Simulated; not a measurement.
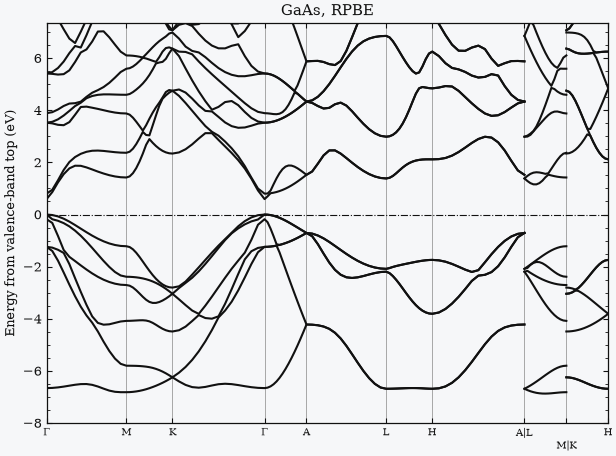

Band structure. Energies are counted from the top of the valence band.

Question: What lattice type does the k path imply?

Answer: A hexagonal (primitive) lattice: the path Γ–M–K–Γ–A–L–H–A|L–M|K–H runs through the special points of its Brillouin zone.

Input of the run:

```yaml
crystal:
  lattice:
    - [3.9935904432, 0.0, 0.0]
    - [-1.9967952216, 3.4585507761, 0.0]
    - [0.0, 0.0, 6.58610919]
  atoms:
    - { symbol: As, position: [0.6666666667, 0.3333333333, 0.8740159] }
    - { symbol: As, position: [0.3333333333, 0.6666666667, 0.3740159] }
    - { symbol: Ga, position: [0.6666666667, 0.3333333333, 0.4999841] }
    - { symbol: Ga, position: [0.3333333333, 0.6666666667, 0.9999841] }
hamiltonian:
  xc: rpbe
  pseudopotentials: { kind: paw }
kpoints:
  mp_grid: { grid: [8, 8, 4] }
  band_path:
    path:
      - [[0.0, 0.0, 0.0], [0.5, 0.0, 0.0], [0.3333333333, 0.3333333333, 0.0], [0.0, 0.0, 0.0], [0.0, 0.0, 0.5], [0.5, 0.0, 0.5], [0.3333333333, 0.3333333333, 0.5], [0.0, 0.0, 0.5]]
      - [[0.5, 0.0, 0.5], [0.5, 0.0, 0.0]]
      - [[0.3333333333, 0.3333333333, 0.0], [0.3333333333, 0.3333333333, 0.5]]
    npoints: 14
scf:
  occupations: { method: fermi_dirac, width: 0.05 }
  n_extra_bands: 10
output:
  forces: true
  stress: true
  eigenvalues: true
  fatbands: false
```

System: wurtzite GaAs, space group P6_3mc, 4 atoms in the cell.

Level of theory: RPBE, built-in PAW, no spin polarisation, no spin-orbit coupling, 8×8×4 k mesh, 420 eV cutoff.

Question: Is there a gap? Give its size, its kind and where the band edges lie.

Answer: A semiconductor. The gap along this path is 0.59 eV and direct: both edges lie at Γ.

Question: What are the direct gaps at L, Γ and A?

Answer: The direct gaps are 3.47 eV at L, 0.59 eV at Γ and 2.23 eV at A.

Spin-orbit coupling is left out, which matters for As. The PAW data sets were made with another functional. LDA, GGA and most meta-GGA functionals understate gaps. The cell is at 5 GPa in this functional. The usual form of GaAs is zincblende.

Run time: the RPBE band structure behind this (4 atoms in its input) needed 15 s (wall time) on 2 threads of Arm Neoverse V1, with a peak memory of 0.47 GiB. Command: `dft run input.yaml --threads 2 --pin off --max-ram 5632MiB --backend cpu --events-out ev --progress --plain --runs-dir out`. The host was shared, so the time is rough. The program was a development build.
